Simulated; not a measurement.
# LiMgH (singlet): correlated methods under varied settings at angle Li1–Mg2–H3 = 73.0°

What do other methods and options give for LiMgH (singlet) at this geometry, and how long do they take?

Method: the settings change from run to run; program: unnamed code, Gaussian basis.

24 further runs of the same task are left out: 14 for a known fault of the program, 6 that didn't finish, 4 set aside as unsound or not needed.

### 1 The system

The geometry derives from a PBE0/def2-TZVP stationary point (not a proven minimum). One angle is set to the value named; bond lengths are kept.

3 atoms, charge 0, spin multiplicity 1.

Atoms are counted from 1 here; the program's logs count them from 0.

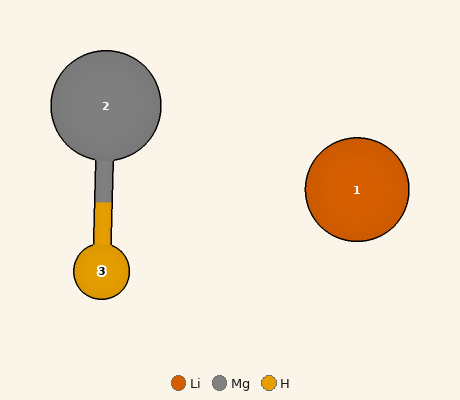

The structure; lithium orange, magnesium grey, hydrogen amber; atoms are numbered from 1 in the order of the file.

### 2 CCSD(T) on UHF/def2-SVPD

File in.yaml:

```yaml
crystal:
  periodic: [false, false, false]
  atoms:
    - {symbol: Li, position_ang: [1.716191, 0.000000, 1.334836]}
    - {symbol: Mg, position_ang: [-0.526490, 0.000000, -0.324660]}
    - {symbol: H, position_ang: [0.877286, 0.000000, -1.363399]}
basis:
  gaussian: {orbitals: def2-SVPD, point_charges: [{charge: 1.00, position_ang: [5.960, 0.007, 0.430]}]}
magnetization: {spin_polarized: true, initial_magnetization: 0}
correlation: {method: ccsd_t, electrons: outside_noble_gas}
```

On the command line:

```sh
> dft run in.yaml --threads 1 --pin off --events-out ev --progress --plain --max-ram 2393MiB
```

Log, shortened:

```text
Functional definition: HF
  name "HF"
  cite "Fock, Z. Phys. 61, 126 (1930) doi:10.1007/BF01340294"
  parent pbe
[...]
401 factors; integrals over basis functions are off by at most 3.6e-4 eV
[...]
mean field -5646.97758257 eV, -207.5225985006 hartree, gradient 5.7e-6 eV, S^2 1.008324; 12 other end points of the search recorded, 0 dependent functions left out
determinant -5646.97758257 eV, -207.5225985006 hartree, with singles and doubles -5648.07258035 eV, -207.5628389268 hartree
determinant -5645.54998635 eV, -207.4701353071 hartree, with singles and doubles -5647.21269459 eV, -207.5312387081 hartree
determinant -5645.03507166 eV, -207.4512125412 hartree, with singles and doubles -5646.09244518 eV, -207.4900703015 hartree
determinant -5644.82024814 eV, -207.4433179227 hartree, with singles and doubles -5646.15423796 eV, -207.4923411442 hartree
determinant -5644.42036781 eV, -207.4286225914 hartree, with singles and doubles -5645.60637241 eV, -207.4722074566 hartree
determinant -5645.75741936 eV, -207.4777583296 hartree, with singles and doubles -5647.93783595 eV, -207.5578871614 hartree
6 core orbitals not correlated: weight in the atoms' cores, before any rotation towards them, 1.000 or more for the frozen orbitals, at most 0.000 for the correlated occupied ones
reference -5646.97758257 eV, -207.5225985006 hartree; 2, 2 occupied and 33, 33 virtual orbitals, 401 factors
second order -0.75490207 eV of doubles, -0.00000000 eV of singles
cycle   1  -1.07739219 eV  change   -6.0e-2 eV  update   1.8e-2
[...]
cycle  20  -1.08516927 eV  change    9.7e-8 eV  update   3.7e-6
perturbative correction -0.01694518 eV, -0.0006227237 hartree
Total energy: -5648.07969702 eV, -207.5631004596 hartree
```

Wall time 1.8 s (1 thread of Arm Neoverse V1, shared host).

From the report: ⟨S²⟩ of the determinant 1.008 (pure singlet: 0.00); correlation -1.1021 eV; T1 0.028; largest double amplitude 0.04. The determinant is far from a pure spin state, so its energy mixes those of several spin states (harmless only where they are near-degenerate, as at dissociation).

### 3 CCSDT(Q)/def2-mTZVP

File in.yaml:

```yaml
crystal:
  periodic: [false, false, false]
  atoms:
    - {symbol: Li, position_ang: [1.716191, 0.000000, 1.334836]}
    - {symbol: Mg, position_ang: [-0.526490, 0.000000, -0.324660]}
    - {symbol: H, position_ang: [0.877286, 0.000000, -1.363399]}
basis:
  gaussian: {orbitals: def2-mTZVP}
magnetization: {spin_polarized: true, initial_magnetization: 0}
hamiltonian: {xc: {name: r2SCAN}}
correlation: {method: ccsdt_q, electrons: outside_noble_gas}
scf: {lower_state_search: off}
```

Same command.

Log, shortened:

```text
Functional definition: r2SCAN
  name "r2SCAN"
  cite "Furness, Kaplan, Ning, Perdew & Sun, J. Phys. Chem. Lett. 11, 8208 (2020) doi:10.1021/acs.jpclett.0c02405"
  cite "Furness, Kaplan, Ning, Perdew & Sun, J. Phys. Chem. Lett. 11, 9248 (2020) doi:10.1021/acs.jpclett.0c03077"
  parent r2scan
[...]
456 factors; integrals over basis functions are off by at most 1.9e-7 eV
[...]
mean field -5661.90828110 eV, -208.0712915511 hartree, gradient 2.0e-6 eV, S^2 0.000000; 0 other end points of the search recorded, 0 dependent functions left out
6 core orbitals not correlated: weight in the atoms' cores, before any rotation towards them, 1.000 or more for the frozen orbitals, at most 0.000 for the correlated occupied ones
reference -5647.55555360 eV, -207.5438385440 hartree; 2, 2 occupied and 17, 17 virtual orbitals, 456 factors
second order -0.85878346 eV of doubles, -0.05601702 eV of singles
cycle   1  -1.13678978 eV  change   -2.2e-1 eV  update   7.6e-2
[...]
cycle  20  -1.37898082 eV  change    2.2e-7 eV  update   1.0e-7
perturbative correction -0.00100844 eV, -0.0000370595 hartree
Total energy: -5648.93554285 eV, -207.5945522137 hartree
Checks for a lower state left out: stability, starts, cluster_reference, orbital_swaps, neighbouring_geometries, increment
```

Run time: 2.9 s. Hardware: 1 thread of Arm Neoverse V1, shared host.

From the report: ⟨S²⟩ of the determinant 0.000 (pure singlet: 0.00); correlation -1.3800 eV; T1 0.035; largest double amplitude 0.23. The orbitals are Kohn-Sham ones, so correlation energy and T1 don't compare with those on Hartree-Fock orbitals.

### 4 FCI/def2-SVP

File in.yaml:

```yaml
crystal:
  periodic: [false, false, false]
  atoms:
    - {symbol: Li, position_ang: [1.716191, 0.000000, 1.334836]}
    - {symbol: Mg, position_ang: [-0.526490, 0.000000, -0.324660]}
    - {symbol: H, position_ang: [0.877286, 0.000000, -1.363399]}
basis:
  gaussian: {orbitals: def2-SVP}
correlation: {method: fci, electrons: outside_noble_gas}
scf: {lower_state_search: full}
output: {forces: true}
```

The command is unchanged.

Log, shortened:

```text
Functional definition: HF
  name "HF"
  cite "Fock, Z. Phys. 61, 126 (1930) doi:10.1007/BF01340294"
  parent pbe
[...]
565 factors; integrals over basis functions are off by at most 2.2e-7 eV
[...]
mean field -5646.01084548 eV, -207.4870715677 hartree, gradient 4.4e-6 eV, S^2 0.000000; 0 other end points of the search recorded, 0 dependent functions left out; unrestricted orbitals would lower it
[...]
6 core orbitals not correlated: weight in the atoms' cores, before any rotation towards them, 1.000 or more for the frozen orbitals, at most 0.000 for the correlated occupied ones
reference -5646.01084548 eV, -207.4870715677 hartree; 2, 2 occupied and 24, 24 virtual orbitals, 565 factors
state -5647.84743849 eV, -207.5545651161 hartree
[...]
Total energy: -5647.84743849 eV, -207.5545651161 hartree
Atom 0 at     1.716191     0.000000     1.334836 Å, force    -0.169206     0.000000    -0.158682 eV/Å
Atom 1 at    -0.526490     0.000000    -0.324660 Å, force    -0.310569    -0.000000     0.460214 eV/Å
Atom 2 at     0.877286     0.000000    -1.363399 Å, force     0.479775     0.000000    -0.301533 eV/Å
Dipole moment:     0.934194    -0.000000     0.372115 e Å
```

Wall time 1.2 s (1 thread of Arm Neoverse V1, shared host).

From the report: 54,553 determinants, symmetry A'.

### 5 MP2 on UHF/6-31G

in.yaml, as its differences from that of step 4:

```diff
@@ -7,5 +7,5 @@
 basis:
-  gaussian: {orbitals: def2-SVP}
-correlation: {method: fci, electrons: outside_noble_gas}
-scf: {lower_state_search: full}
+  gaussian: {orbitals: 6-31G}
+magnetization: {spin_polarized: true, initial_magnetization: 0}
+correlation: {method: mp2, electrons: all}
 output: {forces: true}
```

Launched as before.

Log, shortened:

```text
Functional definition: HF
  name "HF"
  cite "Fock, Z. Phys. 61, 126 (1930) doi:10.1007/BF01340294"
  parent pbe
[...]
290 factors; integrals over basis functions are off by at most 1.7e-4 eV
[...]
mean field -5647.98891242 eV, -207.5597641869 hartree, gradient 4.8e-6 eV, S^2 0.776521; 10 other end points of the search recorded, 0 dependent functions left out
reference -5647.98891242 eV, -207.5597641869 hartree; 8, 8 occupied and 16, 16 virtual orbitals, 290 factors
second order -0.58650003 eV of doubles, -0.00000000 eV of singles
[...]
Total energy: -5648.57541244 eV, -207.5813176654 hartree
Atom 0 at     1.716191     0.000000     1.334836 Å, force     0.159149    -0.000000     0.031927 eV/Å
Atom 1 at    -0.526490     0.000000    -0.324660 Å, force    -0.681669    -0.000000     0.217584 eV/Å
Atom 2 at     0.877286     0.000000    -1.363399 Å, force     0.522520     0.000000    -0.249511 eV/Å
Dipole moment:     0.589431    -0.000000     0.150652 e Å
```

It took 0.57 s on 1 thread of Arm Neoverse V1, shared host.

From the report: ⟨S²⟩ of the determinant 0.777 (pure singlet: 0.00). The determinant is far from a pure spin state, so its energy mixes those of several spin states (harmless only where they are near-degenerate, as at dissociation).

### 6 CCSDT on RHF/def2-SVP

File in.yaml:

```yaml
crystal:
  periodic: [false, false, false]
  atoms:
    - {symbol: Li, position_ang: [1.716191, 0.000000, 1.334836]}
    - {symbol: Mg, position_ang: [-0.526490, 0.000000, -0.324660]}
    - {symbol: H, position_ang: [0.877286, 0.000000, -1.363399]}
basis:
  gaussian: {orbitals: def2-SVP}
magnetization: {spin_polarized: false}
correlation: {method: ccsdt, electrons: outside_noble_gas}
```

Same command.

Log, shortened:

```text
Functional definition: HF
  name "HF"
  cite "Fock, Z. Phys. 61, 126 (1930) doi:10.1007/BF01340294"
  parent pbe
[...]
565 factors; integrals over basis functions are off by at most 2.2e-7 eV
[...]
mean field -5646.01084548 eV, -207.4870715677 hartree, gradient 4.4e-6 eV, S^2 0.000000; 1 other end points of the search recorded, 0 dependent functions left out; unrestricted orbitals would lower it
determinant -5646.01084548 eV, -207.4870715677 hartree, with singles and doubles -5647.81928757 eV, -207.5535305888 hartree
determinant -5643.01770747 eV, -207.3770757746 hartree, with singles and doubles -5645.14221470 eV, -207.4551499754 hartree
6 core orbitals not correlated: weight in the atoms' cores, before any rotation towards them, 1.000 or more for the frozen orbitals, at most 0.000 for the correlated occupied ones
reference -5646.01084548 eV, -207.4870715677 hartree; 2, 2 occupied and 24, 24 virtual orbitals, 565 factors
second order -1.23161325 eV of doubles, -0.00000000 eV of singles
cycle   1  -1.56202580 eV  change   -3.3e-1 eV  update   8.3e-2
[...]
cycle  19  -1.83493766 eV  change   -4.5e-8 eV  update   3.5e-7
Total energy: -5647.84578314 eV, -207.5545042831 hartree
```

It took 0.75 s on 1 thread of Arm Neoverse V1, shared host.

From the report: correlation -1.8349 eV; T1 0.028; largest double amplitude 0.13.

### 7 HF/def2-SVPD

in.yaml, as its differences from that of step 6:

```diff
@@ -7,4 +7,5 @@
 basis:
-  gaussian: {orbitals: def2-SVP}
-magnetization: {spin_polarized: false}
-correlation: {method: ccsdt, electrons: outside_noble_gas}
+  gaussian: {orbitals: def2-SVPD}
+magnetization: {spin_polarized: true, initial_magnetization: 0}
+hamiltonian: {xc: hf}
+output: {forces: true, orbitals: {seedname: orbitals}}
```

The command is unchanged.

Log, shortened:

```text
Functional definition: HF
  name "HF"
  cite "Fock, Z. Phys. 61, 126 (1930) doi:10.1007/BF01340294"
  parent pbe
[...]
401 factors; integrals over basis functions are off by at most 3.6e-4 eV
[...]
mean field -5646.43648521 eV, -207.5027135394 hartree, gradient 2.0e-5 eV, S^2 0.758017; 5 other end points of the search recorded, 0 dependent functions left out
[...]
reference -5646.43648521 eV, -207.5027135394 hartree; 8, 8 occupied and 33, 33 virtual orbitals, 401 factors
Total energy: -5646.43648521 eV, -207.5027135394 hartree
Atom 0 at     1.716191     0.000000     1.334836 Å, force     0.211248     0.000000    -0.068055 eV/Å
Atom 1 at    -0.526490     0.000000    -0.324660 Å, force    -0.705899    -0.000000     0.075624 eV/Å
Atom 2 at     0.877286     0.000000    -1.363399 Å, force     0.494651     0.000000    -0.007568 eV/Å
Dipole moment:     0.857509     0.000000     0.352248 e Å
```

Wall time 0.57 s (1 thread of Arm Neoverse V1, shared host).

From the report: ⟨S²⟩ of the determinant 0.758 (pure singlet: 0.00). The determinant is far from a pure spin state, so its energy mixes those of several spin states (harmless only where they are near-degenerate, as at dissociation).

### 8 BCCD(T) on UHF/def2-mTZVP

in.yaml, as its differences from that of step 7:

```diff
@@ -7,5 +7,4 @@
 basis:
-  gaussian: {orbitals: def2-SVPD}
+  gaussian: {orbitals: def2-mTZVP}
 magnetization: {spin_polarized: true, initial_magnetization: 0}
-hamiltonian: {xc: hf}
-output: {forces: true, orbitals: {seedname: orbitals}}
+correlation: {method: bccd_t, electrons: outside_noble_gas, diis_vectors: 1}
```

Same command.

Log, shortened:

```text
Functional definition: HF
  name "HF"
  cite "Fock, Z. Phys. 61, 126 (1930) doi:10.1007/BF01340294"
  parent pbe
[...]
285 factors; integrals over basis functions are off by at most 1.7e-4 eV
[...]
mean field -5648.09716451 eV, -207.5637423779 hartree, gradient 2.0e-6 eV, S^2 0.781877; 12 other end points of the search recorded, 0 dependent functions left out
determinant -5648.09716451 eV, -207.5637423779 hartree, with singles and doubles -5648.91062079 eV, -207.5936363448 hartree
determinant -5647.24234481 eV, -207.5323283334 hartree, with singles and doubles -5648.45886081 eV, -207.5770344719 hartree
determinant -5645.32703416 eV, -207.4619419653 hartree, with singles and doubles -5646.33578942 eV, -207.4990130373 hartree
determinant -5645.12173900 eV, -207.4543975072 hartree, with singles and doubles -5645.93137108 eV, -207.4841509375 hartree
determinant -5648.09716451 eV, -207.5637423779 hartree, with singles and doubles -5648.91247454 eV, -207.5937044691 hartree
determinant -5647.24234481 eV, -207.5323283334 hartree, with singles and doubles -5648.46084150 eV, -207.5771072610 hartree
determinant -5648.09716451 eV, -207.5637423779 hartree, with singles and doubles -5648.95846742 eV, -207.5953946762 hartree
determinant -5647.24234481 eV, -207.5323283334 hartree, with singles and doubles -5648.54423672 eV, -207.5801719788 hartree
6 core orbitals not correlated: weight in the atoms' cores, before any rotation towards them, 1.000 or more for the frozen orbitals, at most 0.000 for the correlated occupied ones
reference -5648.09716451 eV, -207.5637423779 hartree; 2, 2 occupied and 17, 17 virtual orbitals, 285 factors
second order -0.50474287 eV of doubles, -0.00000000 eV of singles
cycle   1  -0.94720751 eV  change   -8.6e-2 eV  update   5.8e-2
[...]
cycle  71  -0.86704869 eV  change   -3.1e-6 eV  update   3.9e-6
perturbative correction -0.02378155 eV, -0.0008739558 hartree
Total energy: -5648.98799474 eV, -207.5964797852 hartree
```

It took 1.6 s on 1 thread of Arm Neoverse V1, shared host.

From the report: ⟨S²⟩ of the determinant 0.782 (pure singlet: 0.00); correlation -0.8908 eV; largest double amplitude 0.21. The determinant is far from a pure spin state, so its energy mixes those of several spin states (harmless only where they are near-degenerate, as at dissociation).

### 9 MP2 on UHF/6-31G

in.yaml, as its differences from that of step 8:

```diff
@@ -7,4 +7,6 @@
 basis:
-  gaussian: {orbitals: def2-mTZVP}
+  gaussian: {orbitals: 6-31G}
 magnetization: {spin_polarized: true, initial_magnetization: 0}
-correlation: {method: bccd_t, electrons: outside_noble_gas, diis_vectors: 1}
+correlation: {method: mp2, electrons: outside_noble_gas}
+accuracy: high
+output: {forces: true}
```

Launched as before.

Log, shortened:

```text
Functional definition: HF
  name "HF"
  cite "Fock, Z. Phys. 61, 126 (1930) doi:10.1007/BF01340294"
  parent pbe
[...]
526 factors; integrals over basis functions are off by at most 3.3e-9 eV
[...]
mean field -5647.98899735 eV, -207.5597673082 hartree, gradient 5.3e-8 eV, S^2 0.776520; 10 other end points of the search recorded, 0 dependent functions left out
6 core orbitals not correlated: weight in the atoms' cores, before any rotation towards them, 1.000 or more for the frozen orbitals, at most 0.000 for the correlated occupied ones
reference -5647.98899735 eV, -207.5597673082 hartree; 2, 2 occupied and 16, 16 virtual orbitals, 526 factors
second order -0.49654113 eV of doubles, -0.00000000 eV of singles
[...]
Total energy: -5648.48553849 eV, -207.5780148583 hartree
Atom 0 at     1.716191     0.000000     1.334836 Å, force     0.165832     0.000000     0.035978 eV/Å
Atom 1 at    -0.526490     0.000000    -0.324660 Å, force    -0.684697     0.000000     0.209399 eV/Å
Atom 2 at     0.877286     0.000000    -1.363399 Å, force     0.518865    -0.000000    -0.245377 eV/Å
Dipole moment:     0.592572     0.000000     0.152149 e Å
```

It took 1 s on 1 thread of Arm Neoverse V1, shared host.

From the report: ⟨S²⟩ of the determinant 0.777 (pure singlet: 0.00). The determinant is far from a pure spin state, so its energy mixes those of several spin states (harmless only where they are near-degenerate, as at dissociation).

### 10 CCSDT(Q) on RHF/pcseg-2

File in.yaml:

```yaml
crystal:
  periodic: [false, false, false]
  atoms:
    - {symbol: Li, position_ang: [1.716191, 0.000000, 1.334836]}
    - {symbol: Mg, position_ang: [-0.526490, 0.000000, -0.324660]}
    - {symbol: H, position_ang: [0.877286, 0.000000, -1.363399]}
basis:
  gaussian: {orbitals: pcseg-2}
magnetization: {spin_polarized: false}
correlation: {method: ccsdt_q, electrons: outside_noble_gas}
scf: {lower_state_search: full}
output: {forces: true}
```

The command is unchanged.

Log, shortened:

```text
Functional definition: HF
  name "HF"
  cite "Fock, Z. Phys. 61, 126 (1930) doi:10.1007/BF01340294"
  parent pbe
[...]
743 factors; integrals over basis functions are off by at most 2.4e-7 eV
[...]
mean field -5648.05372342 eV, -207.5621459475 hartree, gradient 3.2e-6 eV, S^2 0.000000; 1 other end points of the search recorded, 0 dependent functions left out; unrestricted orbitals would lower it
determinant -5648.05372342 eV, -207.5621459475 hartree, with singles and doubles -5649.97991896 eV, -207.6329323280 hartree
determinant -5645.05568401 eV, -207.4519700312 hartree, with singles and doubles -5647.29770647 eV, -207.5343628370 hartree
6 core orbitals not correlated: weight in the atoms' cores, before any rotation towards them, 1.000 or more for the frozen orbitals, at most 0.000 for the correlated occupied ones
reference -5648.05372342 eV, -207.5621459475 hartree; 2, 2 occupied and 40, 40 virtual orbitals, 743 factors
second order -1.34764440 eV of doubles, -0.00000000 eV of singles
cycle   1  -1.64716167 eV  change   -3.0e-1 eV  update   8.0e-2
[...]
cycle  20  -1.91316217 eV  change   -3.4e-8 eV  update   1.3e-7
perturbative correction -0.00155378 eV, -0.0000571002 hartree
[...]
Total energy: -5649.96843937 eV, -207.6325104607 hartree
Atom 0 at     1.716191     0.000000     1.334836 Å, force    -0.258692    -0.000000    -0.224734 eV/Å
Atom 1 at    -0.526490     0.000000    -0.324660 Å, force    -0.215131     0.000000     0.522124 eV/Å
Atom 2 at     0.877286     0.000000    -1.363399 Å, force     0.473823     0.000000    -0.297390 eV/Å
Dipole moment:     0.737329    -0.000000     0.328922 e Å
```

It took 14 s on 1 thread of Arm Neoverse V1, shared host; peak memory 0.34 GiB.

From the report: correlation -1.9147 eV; T1 0.028; largest double amplitude 0.13.

### 11 All runs side by side

| level | correlated | functions | energy (eV) | time |
| --- | --- | --- | --- | --- |
| CCSD(T) on UHF/def2-SVPD (beside a point charge) | outside noble gas | 41 | -5648.0797 | 1.8 s |
| CCSDT(Q)/def2-mTZVP (on r2SCAN orbitals) | outside noble gas | 25 | -5648.9355 | 2.9 s |
| FCI/def2-SVP | outside noble gas | 32 | -5647.8474 | 1.2 s |
| MP2 on UHF/6-31G | all | 24 | -5648.5754 | 0.57 s |
| CCSDT on RHF/def2-SVP | outside noble gas | 32 | -5647.8458 | 0.75 s |
| HF/def2-SVPD |  | 41 | -5646.4365 | 0.57 s |
| BCCD(T) on UHF/def2-mTZVP | outside noble gas | 25 | -5648.9880 | 1.6 s |
| MP2 on UHF/6-31G | outside noble gas | 24 | -5648.4855 | 1 s |
| CCSDT(Q) on RHF/pcseg-2 | outside noble gas | 48 | -5649.9684 | 14 s |

### 12 Outcome

```
quantity                          value
    runs                              9
quickest       MP2 on UHF/6-31G, 0.57 s
 slowest  CCSDT(Q) on RHF/pcseg-2, 14 s
```

Total energies in different bases, with other cores or another treatment of relativity can't be set against each other. CCSDT(Q) on RHF/pcseg-2 took 24 times as long as MP2 on UHF/6-31G; the jobs differ in more than the method.
